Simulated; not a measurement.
Molecular dynamics of Si2H2Cl2F (part 1 of 2)

System: Si2H2Cl2F, multiplicity 2.
Method: UKS BLYP/def2-SVP.

The geometry comes from this level: PBE0-D4/def2-TZVP. Figures and captions count atoms from 1; the log counts them from 0 in places.

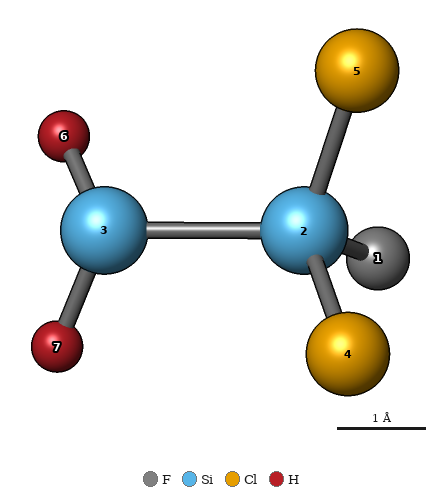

**Figure 1.** The starting structure (ball-and-stick view, seen at a tilt; atoms are numbered from 1 in the order of the input).

Input file:
```yaml
crystal:
  periodic: [false, false, false]
  atoms:
    - {symbol: F, position_ang: [-1.731253, -0.809178, 0.671683]}
    - {symbol: Si, position_ang: [-0.811610, 0.040886, -0.306439]}
    - {symbol: Si, position_ang: [1.425662, 0.062525, 0.277765]}
    - {symbol: Cl, position_ang: [-1.032992, -0.765175, -2.163703]}
    - {symbol: Cl, position_ang: [-1.546448, 1.940375, -0.295542]}
    - {symbol: H, position_ang: [1.688966, 0.736012, 1.574924]}
    - {symbol: H, position_ang: [2.068874, -1.273546, 0.195613]}
basis:
  gaussian: {orbitals: def2-SVP}
magnetization: {spin_polarized: true, initial_magnetization: 1}
hamiltonian: {xc: {name: BLYP}}
md: {timestep: 1 fs, n_steps: 50, ensemble: nvt_langevin, temperature: 700, initial_velocities: maxwell_boltzmann, friction: 0.01, seed: 17}
```

Hardware: 4 threads of Arm Neoverse V1, 23 GiB of memory available, shared host.

Launch command:
```bash
dft run in.yaml --threads 4 --pin off --events-out ev --progress --plain --max-ram 10444MiB
```

Log:
```
Functional definition: BLYP
  name "BLYP"
  cite "Becke, Phys. Rev. A 38, 3098 (1988) doi:10.1103/PhysRevA.38.3098"
  cite "Lee, Yang & Parr, Phys. Rev. B 37, 785 (1988) doi:10.1103/PhysRevB.37.785"
  parameter beta = 0.0042
  parameter a = 0.04918
  parameter b = 0.132
  parameter c = 0.2533
  parameter d = 0.349
  exchange = b88_x(beta = beta)
  correlation = lyp_c(a = a, b = b, c = c, d = d)
1046 factors; their error is unknown
mean field evaluation 1: about -43534.7435 eV, gradient 2.5e1 eV
mean field evaluation 2: about -43526.9577 eV, gradient 5.7e1 eV
mean field evaluation 4: about -43537.1018 eV, gradient 2.0e0 eV
mean field evaluation 8: about -43537.1254 eV, gradient 2.0e-2 eV
mean field evaluation 16: about -43537.0323 eV, gradient 3.4e-5 eV
mean field -43537.03226924 eV, -1599.9564254341 hartree, gradient 3.4e-5 eV, S^2 0.752081; 0 other end points of the search recorded, 0 dependent functions left out
the calculation of the forces begins
reference -43537.03259923 eV, -1599.9564375611 hartree; 37, 36 occupied and 59, 60 virtual orbitals, 1046 factors
md step     0: t =     0.00 fs  T =   600.0 K  F+E_penalty+E_count = -43537.03226924 eV  E_kin = 0.542892 eV  (28 SCF iters)
these checks for a lower state are left out or cut short: starts, cluster_reference, orbital_swaps, neighbouring_geometries, increment
1046 factors; their error is unknown
mean field -43536.99802272 eV, -1599.9551668976 hartree, gradient 2.6e-5 eV, S^2 0.752065; 0 other end points of the search recorded, 0 dependent functions left out
the calculation of the forces begins
reference -43536.99835214 eV, -1599.9551790037 hartree; 37, 36 occupied and 59, 60 virtual orbitals, 1046 factors
md step     1: t =     1.00 fs  T =   528.1 K  F+E_penalty+E_count = -43536.99802272 eV  E_kin = 0.477838 eV  (29 SCF iters)
[... from here on the SCF iterations and repeated set-up lines of each step are left out, up to the last step ...]
md step     2: t =     2.00 fs  T =   428.8 K  F+E_penalty+E_count = -43536.93335355 eV  E_kin = 0.387991 eV  (30 SCF iters)
md step     3: t =     3.00 fs  T =   484.4 K  F+E_penalty+E_count = -43536.89830882 eV  E_kin = 0.438309 eV  (29 SCF iters)
md step     4: t =     4.00 fs  T =   532.6 K  F+E_penalty+E_count = -43536.93934948 eV  E_kin = 0.481941 eV  (30 SCF iters)
md step     5: t =     5.00 fs  T =   582.6 K  F+E_penalty+E_count = -43537.01252669 eV  E_kin = 0.527121 eV  (31 SCF iters)
md step     6: t =     6.00 fs  T =   573.0 K  F+E_penalty+E_count = -43537.04309400 eV  E_kin = 0.518480 eV  (32 SCF iters)
md step     7: t =     7.00 fs  T =   493.3 K  F+E_penalty+E_count = -43537.01558697 eV  E_kin = 0.446326 eV  (31 SCF iters)
md step     8: t =     8.00 fs  T =   417.4 K  F+E_penalty+E_count = -43536.95644225 eV  E_kin = 0.377641 eV  (32 SCF iters)
md step     9: t =     9.00 fs  T =   349.4 K  F+E_penalty+E_count = -43536.89721907 eV  E_kin = 0.316115 eV  (32 SCF iters)
md step    10: t =    10.00 fs  T =   342.3 K  F+E_penalty+E_count = -43536.85646577 eV  E_kin = 0.309738 eV  (33 SCF iters)
md step    11: t =    11.00 fs  T =   318.6 K  F+E_penalty+E_count = -43536.84328544 eV  E_kin = 0.288293 eV  (32 SCF iters)
md step    12: t =    12.00 fs  T =   319.5 K  F+E_penalty+E_count = -43536.85783803 eV  E_kin = 0.289051 eV  (33 SCF iters)
md step    13: t =    13.00 fs  T =   341.0 K  F+E_penalty+E_count = -43536.89198865 eV  E_kin = 0.308579 eV  (32 SCF iters)
md step    14: t =    14.00 fs  T =   433.7 K  F+E_penalty+E_count = -43536.93358334 eV  E_kin = 0.392393 eV  (32 SCF iters)
md step    15: t =    15.00 fs  T =   419.7 K  F+E_penalty+E_count = -43536.95885338 eV  E_kin = 0.379766 eV  (32 SCF iters)
md step    16: t =    16.00 fs  T =   387.0 K  F+E_penalty+E_count = -43536.94401827 eV  E_kin = 0.350194 eV  (32 SCF iters)
md step    17: t =    17.00 fs  T =   330.6 K  F+E_penalty+E_count = -43536.88819316 eV  E_kin = 0.299110 eV  (32 SCF iters)
md step    18: t =    18.00 fs  T =   276.8 K  F+E_penalty+E_count = -43536.82750104 eV  E_kin = 0.250469 eV  (32 SCF iters)
md step    19: t =    19.00 fs  T =   269.2 K  F+E_penalty+E_count = -43536.80823887 eV  E_kin = 0.243571 eV  (33 SCF iters)
md step    20: t =    20.00 fs  T =   312.4 K  F+E_penalty+E_count = -43536.84502324 eV  E_kin = 0.282650 eV  (33 SCF iters)
md step    21: t =    21.00 fs  T =   362.2 K  F+E_penalty+E_count = -43536.90702187 eV  E_kin = 0.327684 eV  (31 SCF iters)
md step    22: t =    22.00 fs  T =   412.1 K  F+E_penalty+E_count = -43536.95443601 eV  E_kin = 0.372904 eV  (32 SCF iters)
md step    23: t =    23.00 fs  T =   408.1 K  F+E_penalty+E_count = -43536.96306220 eV  E_kin = 0.369300 eV  (32 SCF iters)
md step    24: t =    24.00 fs  T =   327.5 K  F+E_penalty+E_count = -43536.93627492 eV  E_kin = 0.296325 eV  (32 SCF iters)
md step    25: t =    25.00 fs  T =   279.6 K  F+E_penalty+E_count = -43536.90289198 eV  E_kin = 0.253019 eV  (33 SCF iters)
md step    26: t =    26.00 fs  T =   264.2 K  F+E_penalty+E_count = -43536.88947461 eV  E_kin = 0.239064 eV  (33 SCF iters)
md step    27: t =    27.00 fs  T =   245.4 K  F+E_penalty+E_count = -43536.89947568 eV  E_kin = 0.222064 eV  (33 SCF iters)
md step    28: t =    28.00 fs  T =   283.9 K  F+E_penalty+E_count = -43536.93435595 eV  E_kin = 0.256844 eV  (33 SCF iters)
md step    29: t =    29.00 fs  T =   354.2 K  F+E_penalty+E_count = -43536.98352556 eV  E_kin = 0.320470 eV  (33 SCF iters)
md step    30: t =    30.00 fs  T =   376.1 K  F+E_penalty+E_count = -43537.02629116 eV  E_kin = 0.340336 eV  (32 SCF iters)
md step    31: t =    31.00 fs  T =   416.2 K  F+E_penalty+E_count = -43537.04298624 eV  E_kin = 0.376629 eV  (32 SCF iters)
md step    32: t =    32.00 fs  T =   350.3 K  F+E_penalty+E_count = -43537.02263074 eV  E_kin = 0.316967 eV  (32 SCF iters)
md step    33: t =    33.00 fs  T =   321.1 K  F+E_penalty+E_count = -43536.97712018 eV  E_kin = 0.290504 eV  (32 SCF iters)
md step    34: t =    34.00 fs  T =   306.4 K  F+E_penalty+E_count = -43536.94415366 eV  E_kin = 0.277214 eV  (31 SCF iters)
md step    35: t =    35.00 fs  T =   290.4 K  F+E_penalty+E_count = -43536.94731675 eV  E_kin = 0.262801 eV  (32 SCF iters)
md step    36: t =    36.00 fs  T =   352.3 K  F+E_penalty+E_count = -43536.97673421 eV  E_kin = 0.318729 eV  (31 SCF iters)
md step    37: t =    37.00 fs  T =   407.3 K  F+E_penalty+E_count = -43537.00113950 eV  E_kin = 0.368528 eV  (30 SCF iters)
md step    38: t =    38.00 fs  T =   457.0 K  F+E_penalty+E_count = -43536.99290403 eV  E_kin = 0.413508 eV  (31 SCF iters)
md step    39: t =    39.00 fs  T =   375.7 K  F+E_penalty+E_count = -43536.95122004 eV  E_kin = 0.339910 eV  (31 SCF iters)
md step    40: t =    40.00 fs  T =   342.2 K  F+E_penalty+E_count = -43536.89555627 eV  E_kin = 0.309663 eV  (31 SCF iters)
md step    41: t =    41.00 fs  T =   314.9 K  F+E_penalty+E_count = -43536.84731686 eV  E_kin = 0.284905 eV  (31 SCF iters)
md step    42: t =    42.00 fs  T =   270.1 K  F+E_penalty+E_count = -43536.81696097 eV  E_kin = 0.244413 eV  (31 SCF iters)
md step    43: t =    43.00 fs  T =   283.1 K  F+E_penalty+E_count = -43536.81560080 eV  E_kin = 0.256185 eV  (31 SCF iters)
md step    44: t =    44.00 fs  T =   316.2 K  F+E_penalty+E_count = -43536.84685180 eV  E_kin = 0.286114 eV  (31 SCF iters)
md step    45: t =    45.00 fs  T =   406.1 K  F+E_penalty+E_count = -43536.89500290 eV  E_kin = 0.367484 eV  (30 SCF iters)
md step    46: t =    46.00 fs  T =   372.6 K  F+E_penalty+E_count = -43536.93892541 eV  E_kin = 0.337124 eV  (31 SCF iters)
md step    47: t =    47.00 fs  T =   378.0 K  F+E_penalty+E_count = -43536.95766682 eV  E_kin = 0.342052 eV  (30 SCF iters)
md step    48: t =    48.00 fs  T =   349.5 K  F+E_penalty+E_count = -43536.94302671 eV  E_kin = 0.316267 eV  (31 SCF iters)
md step    49: t =    49.00 fs  T =   346.1 K  F+E_penalty+E_count = -43536.89945823 eV  E_kin = 0.313144 eV  (30 SCF iters)
these checks for a lower state are left out or cut short: starts, cluster_reference, orbital_swaps, neighbouring_geometries, increment
1046 factors; their error is unknown
mean field -43536.84709791 eV, -1599.9496205134 hartree, gradient 2.3e-5 eV, S^2 0.752590; 0 other end points of the search recorded, 0 dependent functions left out
the calculation of the forces begins
reference -43536.84743365 eV, -1599.9496328517 hartree; 37, 36 occupied and 59, 60 virtual orbitals, 1046 factors
1046 factors; their error is unknown
mean field evaluation 416: about -43536.9401 eV, gradient 1.9e-1 eV
mean field -43536.84709791 eV, -1599.9496205134 hartree, gradient 2.3e-5 eV, S^2 0.752590; 1 other end points of the search recorded, 0 dependent functions left out
the calculation of the forces begins
reference -43536.84743365 eV, -1599.9496328517 hartree; 37, 36 occupied and 59, 60 virtual orbitals, 1046 factors
md step    50: t =    50.00 fs  T =   358.7 K  F+E_penalty+E_count = -43536.84709791 eV  E_kin = 0.324531 eV  (31 SCF iters)
```

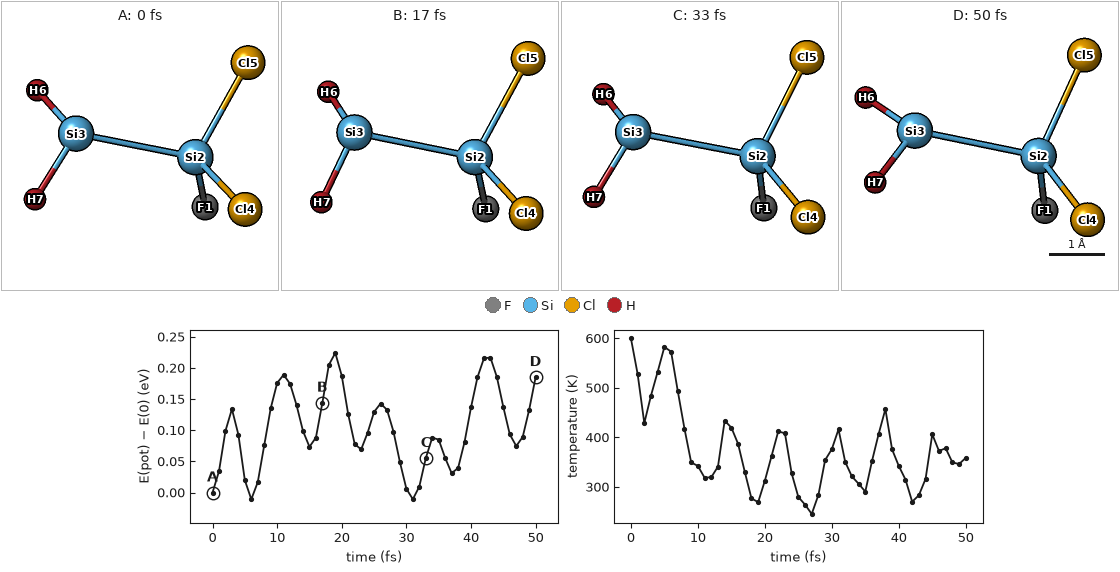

**Figure 2.** Frames of the molecular dynamics (ball-and-stick, seen at a tilt) above the curves, on which the letters mark them. The trajectory kept here has 51 frames over 50 fs. The temperature starts at 600 K, ranges from 245 to 600 K and averages 339 K over the second half. The potential energy ends 0.185 eV above its first value. After an unweighted best fit of the last frame on the first, the root-mean-square displacement is 0.20 Å.

```
Total energy: -43536.84743365 eV, -1599.9496328517 hartree
Atom 0 at    -1.650274    -0.956628     0.649692 Å, force     0.003154     0.483667    -0.184621 eV/Å
Atom 1 at    -0.813715     0.098288    -0.309020 Å, force     0.285589    -0.784915     0.214756 eV/Å
Atom 2 at     1.458218     0.175419     0.378890 Å, force    -0.822257     1.510337     0.719046 eV/Å
Atom 3 at    -1.043563    -0.787777    -2.247465 Å, force     0.109845     0.741339     0.721601 eV/Å
Atom 4 at    -1.544415     2.043297     0.021651 Å, force    -0.096834    -0.453051    -0.313281 eV/Å
Atom 5 at     1.834128     0.535760     1.825342 Å, force    -0.443217    -0.087371    -0.501261 eV/Å
Atom 6 at     2.316458    -0.847185    -0.077344 Å, force     0.963720    -1.410006    -0.656241 eV/Å
Dipole moment:     0.267576     0.095355     0.025867 e Å
```

Trajectory as extended XYZ (Å, eV, eV/Å), 28 of the 51 frames kept, from step=0 to step=50:
```
7
Properties=species:S:1:pos:R:3:forces:R:3 step=0 time_fs=0.0 energy=-43537.03227 temperature=600.0
F    -1.7313   -0.8092    0.6717   -1.0005  -0.9767   1.1394
Si   -0.8116    0.0409   -0.3064    1.0747   0.4844  -0.4060
Si    1.4257    0.0625    0.2778    0.0843   0.1203  -0.1520
Cl   -1.0330   -0.7652   -2.1637   -0.0699  -0.3944  -0.8642
Cl   -1.5464    1.9404   -0.2955   -0.3153   0.8985   0.0282
H     1.6890    0.7360    1.5749    0.0796   0.1123   0.2499
H     2.0689   -1.2735    0.1956    0.1471  -0.2443   0.0046
7
Properties=species:S:1:pos:R:3:forces:R:3 step=2 time_fs=2.0 energy=-43536.93335 temperature=428.8
F    -1.7290   -0.8215    0.6688   -0.7278  -0.7290   0.8680
Si   -0.8077    0.0402   -0.3176    0.8476   0.5604   0.0416
Si    1.4364    0.0604    0.2748   -0.9800   1.8739  -0.2473
Cl   -1.0378   -0.7700   -2.1636   -0.1047  -0.4280  -1.0174
Cl   -1.5519    1.9502   -0.2813   -0.2406   0.6504   0.0003
H     1.6575    0.7705    1.5509    0.1693   0.1381   0.3789
H     1.9891   -1.2165    0.2069    1.0362  -2.0658  -0.0241
7
Properties=species:S:1:pos:R:3:forces:R:3 step=4 time_fs=4.0 energy=-43536.93935 temperature=532.6
F    -1.7292   -0.8323    0.6669   -0.4264  -0.4759   0.5733
Si   -0.8023    0.0372   -0.3298    0.5344   0.6526   0.5019
Si    1.4469    0.0624    0.2732   -1.0273   1.9288  -0.2066
Cl   -1.0416   -0.7743   -2.1659   -0.1324  -0.4563  -1.1483
Cl   -1.5566    1.9599   -0.2642   -0.1475   0.3843  -0.0399
H     1.6280    0.7911    1.5557    0.1914   0.0210   0.2533
H     1.9362   -1.2428    0.2219    1.0078  -2.0546   0.0663
7
Properties=species:S:1:pos:R:3:forces:R:3 step=6 time_fs=6.0 energy=-43537.04309 temperature=573.0
F    -1.7279   -0.8425    0.6695   -0.1075  -0.2161   0.2568
Si   -0.7948    0.0335   -0.3405    0.1136   0.6869   0.9207
Si    1.4528    0.0679    0.2725   -0.2636   0.0595  -0.0319
Cl   -1.0436   -0.7782   -2.1693   -0.1491  -0.4676  -1.2240
Cl   -1.5613    1.9678   -0.2462   -0.0452   0.1323  -0.0832
H     1.5998    0.8029    1.5789    0.1761  -0.1578  -0.0097
H     1.9160   -1.3553    0.2468    0.2757  -0.0372   0.1713
7
Properties=species:S:1:pos:R:3:forces:R:3 step=7 time_fs=7.0 energy=-43537.01559 temperature=493.3
F    -1.7275   -0.8471    0.6714    0.0546  -0.0882   0.0983
Si   -0.7898    0.0315   -0.3452   -0.1227   0.6762   1.0984
Si    1.4553    0.0702    0.2718    0.0055  -0.6881   0.0618
Cl   -1.0448   -0.7794   -2.1716   -0.1525  -0.4665  -1.2393
Cl   -1.5633    1.9707   -0.2382    0.0070   0.0218  -0.1027
H     1.5845    0.8058    1.5879    0.1762  -0.2112  -0.0947
H     1.9097   -1.4152    0.2616    0.0320   0.7561   0.1782
7
Properties=species:S:1:pos:R:3:forces:R:3 step=9 time_fs=9.0 energy=-43536.89722 temperature=349.4
F    -1.7273   -0.8563    0.6750    0.3448   0.1383  -0.1837
Si   -0.7787    0.0263   -0.3527   -0.5761   0.6739   1.3869
Si    1.4597    0.0746    0.2700    0.2664  -1.4714   0.2349
Cl   -1.0463   -0.7816   -2.1765   -0.1563  -0.4573  -1.2471
Cl   -1.5645    1.9772   -0.2227    0.1117  -0.2005  -0.1392
H     1.5543    0.8078    1.6003    0.1875  -0.2599  -0.1942
H     1.8986   -1.4988    0.2905   -0.1780   1.5769   0.1424
```

Time and hardware: the run behind this (7 atoms in its input) needed 84 s of wall time on 4 threads of Arm Neoverse V1. The machine was shared with other jobs. The program was a development build.
